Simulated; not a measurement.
**Lattice dynamics of BN (F-43m)**

The cell of BN (F-43m) is at rest. What are its phonons? After the zone centre comes a 4×4×4 q mesh on a 12×12×12 k mesh.

Program: an electronic-structure code. Level of theory: DFT LDA, scalar-relativistic, plane waves, PAW. Results are calculated unless marked as measured.

**Measured values to reproduce.**

For BN, zinc blende (cubic) (commercial high-pressure high-temperature grown grain, about 200 um), “Strong Confinment of optical fields using localised surface phonon polaritons in cubic Boron Nitride” (2018, arxiv:1812.11146) gives, by Raman scattering, 488 nm excitation: Raman mode (TO phonon at Gamma) 1056 cm⁻¹.

**1. The starting structure**

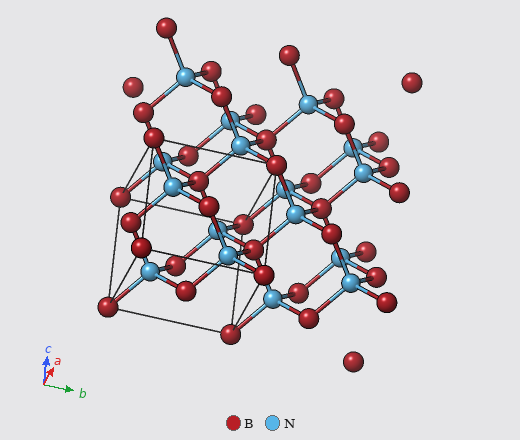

The starting structure, seen from a free direction (boron red, nitrogen blue). 1×2×2 cells are drawn. This picture shows the conventional cell, with its axes. Bonds to atoms that aren't drawn are left out. Some periodic images of atoms are drawn too.

Structure file:

```cif
data_structure
_symmetry_space_group_name_H-M 'P 1'
_symmetry_Int_Tables_number 1
_cell_length_a 2.5318
_cell_length_b 2.5318
_cell_length_c 2.5318
_cell_angle_alpha 60.000
_cell_angle_beta 60.000
_cell_angle_gamma 60.000
_cell_volume 11.48
loop_
_atom_site_label
_atom_site_type_symbol
_atom_site_fract_x
_atom_site_fract_y
_atom_site_fract_z
_atom_site_occupancy
B1 B 0.00000 0.00000 0.00000 1
N2 N 0.75000 0.75000 0.75000 1
```

**2. Modes at Γ**

The cell comes from relaxations at this level that are not shown. The zone centre comes first: it holds the modes that light can see, as far as symmetry allows. The response to a homogeneous field gives the Born charges and the dielectric tensor.

Input file input.yaml:

```yaml
crystal:
  lattice:
    - [0.0, 1.7902743999, 1.7902743999]
    - [1.7902743999, 0.0, 1.7902743999]
    - [1.7902743999, 1.7902743999, 0.0]
  atoms:
    - { symbol: B, position: [0.0, 0.0, 0.0] }
    - { symbol: "N", position: [0.75, 0.75, 0.75] }
kpoints:
  mp_grid: { grid: [12, 12, 12] }
hamiltonian:
  xc: lda
scf:
  occupations: { method: fixed }
output:
  eigenvalues: true
phonons:
  method: dfpt
  dielectric: true
  rigid_motions: translations
```

Command:

```bash
$ dft run input.yaml --threads 4 --pin off --max-ram 7168MiB --backend cpu --events-out ev --progress --plain --runs-dir out
```

Numbers of over 12 decimals in the logs are rounded to 6 here.

The program printed:

```text
Engine: dft, aarch64-unknown-linux-gnu
Pseudopotentials: kind: paw
Pseudopotential: B, paw, valence charge 3, recommended cutoff 420 eV (normal), B.paw
Pseudopotential: N, paw, valence charge 5, recommended cutoff 420 eV (normal), N.paw
Functional definition: SPW92
  exchange = slater_x
  correlation = pw_c
Crystal: 2 atoms, lattice volume = 11.476 Å³
Basis set: ecut = 420 eV, 229 PW (Γ), exchange–correlation on 36×36×36 points (8 copies of the dense FFT grid, shifted against one another)
Bands: 8, of which v1, the nominal top of the filled ones, is band 4 counted from 1 (3 counted from 0)
Symmetry: 24 space group operations
k-points: 280 of 1728 (irreducible under 4 space group operations, time reversal used)
Non-local potential: B, projectors of the file, l = 0: 2, l = 1: 2, l = 2: 1
Non-local potential: N, projectors of the file, l = 0: 2, l = 1: 2, l = 2: 1
PAW form: soft (Blöchl's): semilocal exchange-correlation on the pseudo side does not see the compensation charge
PAW frozen core: B, regenerated for the run's functional, and the local potential with it (the file was generated under x = pbe(κ = 0.804, μ = 0.219515), c = pbe(β = 0.066725))
PAW frozen core: N, regenerated for the run's functional, and the local potential with it (the file was generated under x = pbe(κ = 0.804, μ = 0.219515), c = pbe(β = 0.066725))
PAW one-centre angular grid: B, 110 points (default); XC on 64 Gauss nodes
PAW one-centre angular grid: N, 110 points (default); XC on 64 Gauss nodes
Initial density: superposition of atomic densities (neutral atoms: chi_scale 0, normalization atom), corrected by the library's trained network
Initial wavefunctions: pseudopotential atomic-orbital guess
Functional: x = slater, c = lda
SCF iter   1: F=—  HF=-526.470269 eV  |F-HF|=—  |Δ(HF+E_count)|=         —  Δρ=7.92e-3  dr2=5.28e-3  ethr=1.77e-3  ⟨swp⟩=3.9  Hψ=12733  notcnv=0  defer=448
preconditioner: auto → none  [insulator: Δε(μ)=4.330 eV  Ē_g=20.229 eV  n_scr=0 (ndim 8)  ℏωp=31.0 eV  f_vac=0.000  ε∞_Penn≈3.3]
SCF iter   2: F=—  HF=-526.468770 eV  |F-HF|=—  |Δ(HF+E_count)|=   1.50e-3  Δρ=3.29e-3  dr2=4.54e-4  ethr=6.60e-5  ⟨swp⟩=2.1  Hψ=5139  notcnv=0  defer=543
SCF iter   3: F=—  HF=-526.468630 eV  |F-HF|=—  |Δ(HF+E_count)|=   1.41e-4  Δρ=1.39e-3  dr2=7.18e-5  ethr=5.67e-6  ⟨swp⟩=2.9  Hψ=3847  notcnv=0  defer=543
SCF iter   4: F=—  HF=-526.468608 eV  |F-HF|=—  |Δ(HF+E_count)|=   2.13e-5  Δρ=2.93e-4  dr2=3.10e-6  ethr=8.98e-7  ⟨swp⟩=1.0  Hψ=2240  notcnv=0
SCF iter   5: F=—  HF=-526.468608 eV  |F-HF|=—  |Δ(HF+E_count)|=   4.63e-7  Δρ=2.69e-5  dr2=3.00e-8  ethr=3.88e-8  ⟨swp⟩=1.1  Hψ=2374  notcnv=0
SCF iter   6: F=—  HF=-526.468608 eV  |F-HF|=—  |Δ(HF+E_count)|=   5.33e-7  Δρ=1.64e-6  dr2=6.98e-11  ethr=1.25e-12  ⟨swp⟩=5.3  Hψ=11395  notcnv=0
SCF iter   7: F=-526.468608 eV  HF=-526.468608 eV  |F-HF|=3.41e-13  |Δ(HF+E_count)|=  1.36e-11  Δρ=1.36e-7  dr2=7.68e-13  ethr=1.00e-12  ⟨swp⟩=4.0  Hψ=8772  notcnv=0
SCF 1 converged in 7 iterations: F = -526.468608 eV  dr2 = 7.68e-13
  greatest PAW one-centre occupation: 0.782 electrons in one spin orbital (limit 2), on the N atom at site 1 (counted from 0), in its partial waves of l = 0
NSCF: frozen V_eff on 1 k-points
DFPT response loops at Γ: preconditioner auto → none (the input reference at scf.mixing.eps_inf says where Resta's filter doesn't serve); β = 0.50; Broyden in place of MSR1
SCF converged after 7 iterations
Free energy (F): -526.468608 eV
Harris-Foulkes:  -526.468608 eV  (|F-HF|=3.41e-13)
Internal energy: -526.468608 eV  (E = F + TS)
E sigma→0 (E₀):  -526.468608 eV
Fermi energy:    11.392860 eV
--- Per-component energies (eV) ---
  E_band       = 27.370052
  E_kinetic    = 186.871790
  E_local      = -173.756720  (includes V_loc(G=0)·N_el)
  E_nonlocal   = 58.775656
  E_hartree    = 47.868908
  E_xc         = -92.988224
  E_vxc        = -116.099661  (∫ρ·V_xc dr)
  E_paw        = -191.533051  (= ΣΔE_a)
  E_vpaw       = -24.158925  (= ΣTr[D̂ρ^β])
  E_aug_tail   = 0.000098  (compensation charges beyond the density's cutoff)
  E_ewald      = -361.832943
  E_core_change = 0.125878  (= ΣΔE_core)
  E_smearing   = -0.000000  (= −TS)
  E_closure    = 0.000000  (closes the sum)
  Σ components = -526.468608   (vs F -526.468608, Δ=0.00e0)
--- Band table (eV; the first three rows and the last of 280) ---
  k-point 0: bands = ["-9.0137", "11.3929", "11.3929", "11.3929", "20.2226", "20.2226", "20.2226", "22.2691"]
  k-point 1: bands = ["-8.8401", "10.4690", "11.2029", "11.2029", "20.4874", "20.5049", "20.5049", "22.7861"]
  k-point 2: bands = ["-8.3251", "8.3380", "10.7474", "10.7474", "20.9145", "21.1580", "21.1580", "24.0154"]
  k-point 279: bands = ["-2.8231", "3.7613", "4.1477", "4.6263", "20.9567", "24.9551", "25.8241", "26.4989"]
--- Phonons (Γ-DFPT): 2 representative perturbations + reference, on 280 of 1728 k-points (Σ response iterations 6) ---
  k mesh reduced under 4 symmetry operations, with k and −k counted as one. Each operation leaves every solved perturbation unchanged. A smaller set is not considered because the run solves the response to a homogeneous field
  ASR residual: 5.497e-5 → 0.000e0 eV/Å²; symmetrization residual: 4.125e-7 eV/Å²
  ASR residual per site (eV/Å²): 5.50e-5 1.40e-5
  Γ frequencies (cm⁻¹): 0.00 0.00 0.00 1067.97 1067.97 1067.97
  ε∞ (high-frequency dielectric tensor):
        4.565625     0.000000     0.000000
       -0.000000     4.565625     0.000000
        0.000000     0.000000     4.565625
  ε⁰ (static dielectric tensor: ions relaxed, cell fixed):
        6.739033     0.000000     0.000000
       -0.000000     6.739033    -0.000000
        0.000000    -0.000000     6.739033
  ε⁰ − ε∞ (ionic part):
        2.173408     0.000000     0.000000
        0.000000     2.173408    -0.000000
        0.000000    -0.000000     2.173408
  softest optical mode at Γ: 1067.97 cm⁻¹; the repairs (sum rule, projections) moved no ω² at Γ by more than (1.20 cm⁻¹)²
  Born effective charges Z* (e; rows j = field, columns β = displacement):
    site 0:
         1.87812   -0.00000    0.00000
         0.00000    1.87812   -0.00000
         0.00000   -0.00000    1.87812
    site 1:
        -1.87812    0.00000   -0.00000
        -0.00000   -1.87812    0.00000
        -0.00000    0.00000   -1.87812
  Z* charge neutrality: 1.676e-6 e pre-enforcement
  k-mesh period / interband length: 30.4 Å / 1.29 Å = 23.54 at k = (0.0000, -0.5000, -0.5000), direct gap 9.463 eV — 14 or more, which is no proof of convergence
  optical modes at Γ without the LO–TO term, one row a degenerate level:
      ω (cm⁻¹)  modes    IR ((D/Å)²/amu)
       1067.97      3            40.0137
  optical modes at Γ + LO–TO along q̂ = [1.0000, 0.0000, 0.0000]:
      ω (cm⁻¹)  modes    IR ((D/Å)²/amu)
       1067.97      2            26.6758
       1297.50      1            13.3379
  optical modes at Γ + LO–TO along q̂ = [0.0000, 1.0000, 0.0000]:
      ω (cm⁻¹)  modes    IR ((D/Å)²/amu)
       1067.97      2            26.6758
       1297.50      1            13.3379
  optical modes at Γ + LO–TO along q̂ = [0.0000, 0.0000, 1.0000]:
      ω (cm⁻¹)  modes    IR ((D/Å)²/amu)
       1067.97      2            26.6758
       1297.50      1            13.3379
```

Elapsed: 3.2 s, on 4 threads of Arm Neoverse V2, shared host; peak memory 0.36 GiB; 11 s of CPU time.

Reading the cycles: dr2 is the Hartree energy of the density residual (eV), the measure of convergence; HF is the Harris–Foulkes estimate of the energy, which meets the free energy F at convergence.

This step gave:

```yaml
gap_on_the_k_mesh: 4.392 eV
volume_per_atom: 5.738 Å³
sum_rule_residual_before_enforcement: 5.50e-5 eV/Å²
miss_of_the_charge_sum_rule: 1.68e-6 e
point_group: -43m
highest_optical_mode_at_the_zone_centre_no_lo_to_term: 1068 cm⁻¹
lowest_optical_zone_centre_mode: 1068 cm⁻¹
mean_high_frequency_dielectric_constant: 4.566
largest_born_charge_third_of_the_trace: 1.878 e
mean_static_dielectric_constant: 6.739
top_of_the_zone_centre_spectrum_with_the_field: 1298 cm⁻¹
```

Without the LO-TO term. Patterns of degenerate modes are one choice out of their space. The modes at Γ (shares of kinetic energy by element, %):

```tsv
mode	frequency (cm⁻¹)	symmetry	B %	N %
1	0.0	acoustic	44	56
2	0.0	acoustic	44	56
3	0.0	acoustic	44	56
4	1068.0	T2	56	44
5	1068.0	T2	56	44
6	1068.0	T2	56	44
```

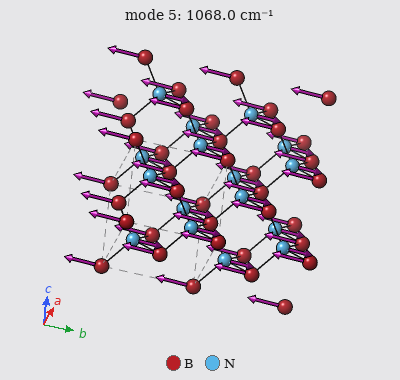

Displacement patterns of mode 5 at Γ; arrows are exaggerated. Bonds to atoms that aren't drawn are left out. 1×2×2 conventional cells are drawn. Some periodic images of atoms are drawn too.

Optical modes at the zone centre, without and with the macroscopic field of the longitudinal modes; each column is sorted by frequency, so a row need not hold one and the same mode. Modes with and without the field, by row:

```tsv
rank among optical modes	no field (cm⁻¹)	q along (1, 0, 0) (cm⁻¹)
1	1068	1068
2	1068	1068
3	1068	1298
```

Born charge (rows field, columns displacement) (e), principal values of the symmetric part by kind of site:

```tsv
atom	atoms with these values	low	middle	high	mean
B1	1	1.88	1.88	1.88	1.88
N2	1	-1.88	-1.88	-1.88	-1.88
```

In full for N2:

```
-1.88  0.00  0.00
 0.00 -1.88  0.00
 0.00  0.00 -1.88
```

High-frequency dielectric tensor:

```
4.57 0.00 0.00
0.00 4.57 0.00
0.00 0.00 4.57
```

Static dielectric tensor (ions relaxed, fixed cell):

```
6.74 0.00 0.00
0.00 6.74 0.00
0.00 0.00 6.74
```

Transverse modes. Infrared lines, with heights relative to the strongest:

```tsv
position (cm⁻¹)	label	relative intensity
1068	T2	100
```

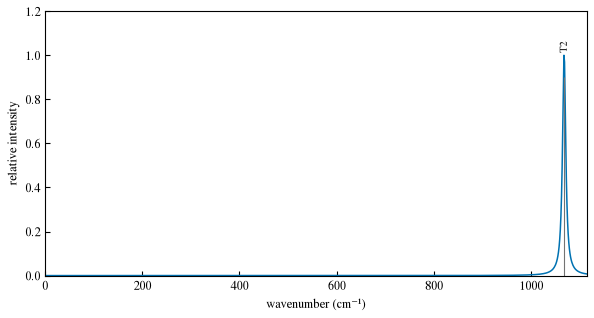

The infrared spectrum, broadened with Lorentzians of width 8 cm⁻¹; bars mark the lines.

Before it was imposed, the acoustic sum rule was missed by 5.5e-5 eV/Å² and the charge sum rule by 1.7e-6 e. Small misses are needed for a sound result but don't prove that mesh and cutoff are converged. The lowest optical mode is real, 1068 cm⁻¹.

[end of part 1 of 2]

[Logs are printed without paths, hosts, clocks, repeated set-up lines and the standing remarks that a program may print on its own settings, such as how far it seeks lower states.]

[Hosts, paths, dates, database ids (printed as entryN), source tags and the programs' standing remarks are cut or masked in the printed files.]
